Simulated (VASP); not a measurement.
# Vibrational modes of CuO

Tenorite (CuO), monoclinic, space group C2/c (No. 15). The arrows show how the atoms move in three of the vibrations at the zone centre; half a period later all arrows turn round. Modes computed with PBEsol+U in VASP, at the computed lattice constants.

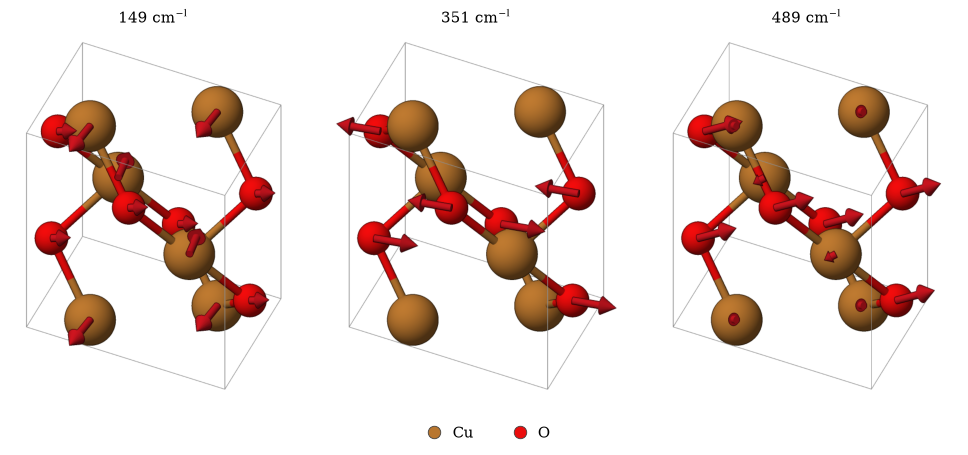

- The mode at 149 cm⁻¹: Cu has 95 % of the kinetic energy.
- The mode at 351 cm⁻¹: the Cu atoms stay at rest and the O atoms move.
- The mode at 489 cm⁻¹: O has 75 % of the kinetic energy.

Run time: 7.2 min on 8 MPI ranks of Intel Xeon 6975P-C (Granite Rapids), shared host (VASP, finite displacements, PBEsol+U, spin-polarised, CuO, 4 atoms, k-mesh 12×12×6, cutoff 520 eV).
